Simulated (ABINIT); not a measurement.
# A GW chain in ABINIT: BeSe (F-43m), part 3 of 3

How does a plane-wave GW calculation on BeSe (F-43m) run from the first input to the gap?

ABINIT 10.8.3; PBE and many-body steps on it, plane waves. Known limits of the many-body steps: not at the basis limit; exchange with frozen shells missing; no spin-orbit coupling; coarse k mesh.

So far. Step 4 (Empty states on the mesh, 4×4×4 mesh, 32 bands): On this mesh the gap is 2.536 eV. Step 5 (Screening, 4×4×4 mesh, 28 bands, screening to 87.1 eV): Local fields lower ε∞ by 12 %. On a Γ-centred mesh this coarse the value itself is usually too large, while a short band sum pulls it down.

The database entry behind the starting cell differs from later determinations by our own check (about 1.3 % short), so it need not match the best structure at ambient conditions.

### Step 6. Self-energy, 4×4×4 mesh, 28 bands, screening to 87.1 eV

The self-energy is evaluated for the states that the input lists, and the levels follow from it, in one-shot runs by the linearised quasiparticle equation.

This step: G0W0 on PBE, plane waves, norm-conserving pseudopotentials.

File run.abi:

```
acell 3*1.0 Angstrom
rprim 
  -0.000000000000 2.535000000000 2.535000000000
  2.535000000000 0.000000000000 2.535000000000
  2.535000000000 2.535000000000 -0.000000000000
ntypat 2
znucl 4 34
natom 2
typat 1 2
xred 
  0.000000000000 0.000000000000 0.000000000000
  0.250000000000 0.250000000000 0.250000000000
pp_dirpath "pseudos"
pseudos "Be.upf, Se.upf"
ecut 39
ngkpt 4 4 4
nshiftk 1
shiftk 0 0 0
kptopt 1
chksymbreak 0
istwfk *1
occopt 1
irdwfk 1
optdriver 4
nband 28
gwcalctyp 0
ecutsigx 39
symsigma 1
nkptgw 2
kptgw 
  0.0000000000 0.0000000000 0.0000000000
  0.5000000000 0.5000000000 0.0000000000
bdgw 
  8 14
  9 12
ecuteps 3.2
irdscr 1
ppmodel 1
indata_prefix "in"
outdata_prefix "out"
tmpdata_prefix "tmp"
```

Launch:

```sh
$ OMP_NUM_THREADS=1 mpirun -n 4 abinit run.abi > log
```

Numbers of over 12 decimals in the logs are rounded to 6 here.

The log of the run:

```text
.Version 10.8.3 of ABINIT. v10.8.2 released Aug 2026.

 Symmetries : space group F-4 3 m (#216); Bravais cF (face-center cubic)
[... echo of the input left out ...]
== DATASET  1 ==================================================================
-   mpi_nproc: 4, omp_nthreads: 1 (-1 if OMP is not activated)

--- !DatasetInfo
iteration_state: {dtset: 1, }
dimensions: {natom: 2, nkpt: 8, mband: 28, nsppol: 1, nspinor: 1, nspden: 1, mpw: 2637, }
cutoff_energies: {ecut:  39.0, pawecutdg:  -1.0, }
electrons: {nelect:   2.00000000E+01, charge:   0.00000000E+00, occopt:   1.00000000E+00, tsmear:   1.00000000E-02, }

 SIGMA: Calculation of the GW corrections

 Based on a program developped by R.W. Godby, V. Olevano, G. Onida, and L. Reining.
 Incorporated in ABINIT by V. Olevano, G.-M. Rignanese, and M. Torrent.
.Using double precision arithmetic ; gwpc =  8

[... cell and pseudopotentials left out ...]
--------------------------------------------------------------------------------

 ==== K-mesh for the wavefunctions ====
 Number of points in the irreducible wedge :     8
[... list of points left out ...]
 Together with 24 symmetry operations and time-reversal symmetry
 yields    64 points in the full Brillouin Zone.

 ==== Q-mesh for screening function ====
 Number of points in the irreducible wedge :     8
[... list of points left out ...]
 Together with 24 symmetry operations and time-reversal symmetry
 yields    64 points in the full Brillouin Zone.

 vcoul_init : cutoff-mode = AUXILIARY_FUNCTION
 q-points for optical limit:   1
     1)      0.000010    0.000020    0.000030
 setmesh: FFT mesh size selected  =    40x   40x   40
          total number of points  =        64000

 Number of electrons calculated from density =   20.0000; Expected =   20.0000
 average of density, n =  0.090964
 r_s =    1.3794
 omega_plasma =   29.0931 [eV]

 === KS Band Gaps ===
  >>>> For spin  1
   Minimum direct gap =   4.6980 [eV], located at k-point      :   0.0000  0.0000  0.0000
   Fundamental gap    =   2.5364 [eV], Top of valence bands at :   0.0000  0.0000  0.0000
                                       Bottom of conduction at :   0.5000  0.5000  0.0000
 SIGMA fundamental parameters:
 PLASMON POLE MODEL  1
 number of plane-waves for SigmaX                 2637
 number of plane-waves for SigmaC and W             59
 number of plane-waves for wavefunctions          2637
 number of bands                                    28
 number of independent spin polarizations            1
 number of spinorial components                      1
 number of k-points in IBZ                           8
 number of q-points in IBZ                           8
 number of symmetry operations                      24
 number of k-points in BZ                           64
 number of q-points in BZ                           64
 number of frequencies for dSigma/dE                 9
 frequency step for dSigma/dE [eV]                0.25
 number of omega for Sigma on real axis              0
 max omega for Sigma on real axis  [eV]           0.00
 zcut for avoiding poles [eV]                     0.10

 EPSILON^-1 parameters (SCR file):
 dimension of the eps^-1 matrix on file             59
 dimension of the eps^-1 matrix used                59
 number of plane-waves for wavefunctions          2637
 number of bands                                    28
 number of q-points in IBZ                           8
 number of frequencies                               2
 number of real frequencies                          1
 number of imag frequencies                          1

 matrix elements of self-energy operator (all in [eV])

 Perturbative Calculation

--- !SelfEnergy_ee
iteration_state: {dtset: 1, }
kpoint     : [   0.000,    0.000,    0.000, ]
spin       : 1
KS_gap     :    4.698
QP_gap     :    6.425
Delta_QP_KS:    1.727
data: !SigmaeeData |
     Band     E0 <VxcDFT>   SigX SigC(E0)      Z dSigC/dE  Sig(E)    E-E0       E
        8   4.095 -14.348 -18.023   2.443   0.816  -0.226 -15.353  -1.005   3.090
        9   4.095 -14.348 -18.023   2.443   0.816  -0.226 -15.353  -1.005   3.090
       10   4.095 -14.348 -18.023   2.443   0.816  -0.226 -15.353  -1.005   3.090
       11   8.793 -12.390  -7.761  -3.750   0.822  -0.216 -11.668   0.722   9.515
       12   9.119 -10.924  -5.780  -3.645   0.819  -0.222  -9.698   1.226  10.345
       13   9.119 -10.924  -5.780  -3.645   0.819  -0.222  -9.698   1.226  10.345
       14   9.119 -10.924  -5.780  -3.645   0.819  -0.222  -9.698   1.226  10.345

--- !SelfEnergy_ee
iteration_state: {dtset: 1, }
kpoint     : [   0.500,    0.500,    0.000, ]
spin       : 1
KS_gap     :    5.347
QP_gap     :    7.081
Delta_QP_KS:    1.734
data: !SigmaeeData |
     Band     E0 <VxcDFT>   SigX SigC(E0)      Z dSigC/dE  Sig(E)    E-E0       E
        9   1.285 -12.815 -17.053   2.906   0.799  -0.251 -13.880  -1.065   0.220
       10   1.285 -12.815 -17.053   2.906   0.799  -0.251 -13.880  -1.065   0.220
       11   6.631  -9.438  -5.262  -3.372   0.831  -0.203  -8.769   0.669   7.300
       12   8.295 -10.266  -5.601  -3.467   0.827  -0.210  -9.276   0.991   9.285

== END DATASET(S) ==============================================================
================================================================================

 -outvars: echo values of variables after computation  --------
           etotal      0.0000000000E+00
            nband          28
             nkpt           8
          spgroup         216
 [... the other variables as echoed above ...]

 Calculation completed.
```

Run time: 2.7 s. Hardware: 4 MPI ranks of Arm Neoverse V1, shared host; peak memory 0.14 GiB.

This step gave:

* G0W0 gap on the points computed: 4.21 eV
* starting gap on the mesh: 2.536 eV
* k of the valence top: 0, 0, 0
* k of the conduction bottom: 0.5, 0.5, 0
* Z at the valence top: 0.816
* Z at the conduction bottom: 0.831
* least direct G0W0 gap on the computed points: 6.425 eV

The gap on the mesh goes from 2.54 eV to 4.21 eV, a correction of +1.67 eV.

Limits: finite bands, cutoff and mesh; exchange with frozen shells missing; no spin-orbit coupling; coarse k mesh. v1 is the top filled band, c1 the lowest empty one. The levels before and after the correction (eV, zero at the valence-band top of each column):

|  | conduction bottom | valence top |
| --- | --- | --- |
| Kohn-Sham | 2.54 | 0.00 |
| G0W0 | 4.21 | 0.00 |

|  | level | energy (eV) |
| --- | --- | --- |
| Kohn-Sham | Γ v3-v1 | 0.000 |
| Kohn-Sham | Γ c1 | 4.698 |
| Kohn-Sham | Γ c2-c4 | 5.024 |
| Kohn-Sham | (0.5 0.5 0) v2-v1 | -2.810 |
| Kohn-Sham | (0.5 0.5 0) c1 | 2.536 |
| Kohn-Sham | (0.5 0.5 0) c2 | 4.200 |
| G0W0 | Γ v3-v1 | 0.000 |
| G0W0 | Γ c1 | 6.425 |
| G0W0 | Γ c2-c4 | 7.255 |
| G0W0 | (0.5 0.5 0) v2-v1 | -2.870 |
| G0W0 | (0.5 0.5 0) c1 | 4.210 |
| G0W0 | (0.5 0.5 0) c2 | 6.195 |

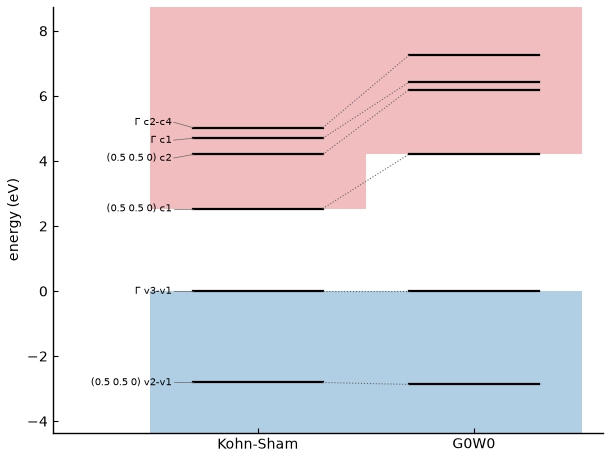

Levels before and after the correction. Shaded: valence and conduction bands.

### Step 7. Where the time went

Times are wall times on 4 MPI ranks of Arm Neoverse V1, shared host, good to a factor of about two.

| step | time | share | memory (GiB) |
| --- | --- | --- | --- |
| ground state | 13 s | 37 % | 0.29 |
| bands along the symmetry lines | 10 s | 29 % | 0.27 |
| empty states on the mesh | 4.9 s | 14 % | 0.25 |
| screening | 4.5 s | 13 % | 0.39 |
| self-energy | 2.7 s | 8 % | 0.14 |

### Step 8. Results

| Item | Value |
| --- | --- |
| PBE gap | 2.54 eV, indirect |
| G0W0 gap on the mesh | 4.21 eV |
| GW settings | 4×4×4 mesh, 28 bands, screening to 87.1 eV, Godby-Needs plasmon pole |
| known limits | not at the basis limit; exchange with frozen shells missing; no spin-orbit coupling; coarse k mesh |

What this shows: G0W0 moves the gap on the mesh from 2.54 eV to 4.21 eV (+1.67 eV), with Z of 0.82 and 0.83 at the edges. Local fields lower the RPA ε∞ on this mesh from 7.89 to 6.91; a Γ-centred mesh this coarse tends to raise both, most where the direct gap is narrow, while a short band sum lowers them. Only 2 of the mesh's irreducible points were corrected, so a valley elsewhere could overtake. Bands and cutoff are finite, so the gap is not at the basis limit. The miss can reach some tenths of an eV and take either sign; the mesh is an error of its own. In the G0W0 run levels were corrected at 2 k points alone, so a gap called «on the mesh» is the least over those, and an edge elsewhere would be missed. The 4×4×4 mesh is coarse for this cell, which bears on the long-range parts of exchange and screening. The norm-conserving file of at least one element keeps a d shell over frozen s and p shells of the same row. Exchange with those shells is missing from the self-energy, an error of 0.3 to 0.9 eV in cases checked, whose sign depends on which edge lies on those atoms. The many-body steps are scalar-relativistic: spin-orbit coupling is not in them.

[Paths, hosts, dates, memory and timing lines, banners, echoed tables and standing remarks are left out of the program output.]

[Logs are printed without paths, hosts, clocks, repeated set-up lines and the standing remarks that a program may print on its own settings, such as how far it seeks lower states.]

[Runs of the session that timed out or met a known fault of the program may be left out.]

[Hosts, paths, dates, database ids (printed as entryN), source tags and the programs' standing remarks are cut or masked in the printed files.]

[G0W0 gaps are taken among the corrected bands and points alone; a level outside them can change the order at an edge.]

[Where the unnamed code stands beside ABINIT at settings called matched, ABINIT's density can come from a denser mesh and the files from another edition; pairs whose starting gaps differed by over 0.03 eV were left out, so agreement reads better than it is.]
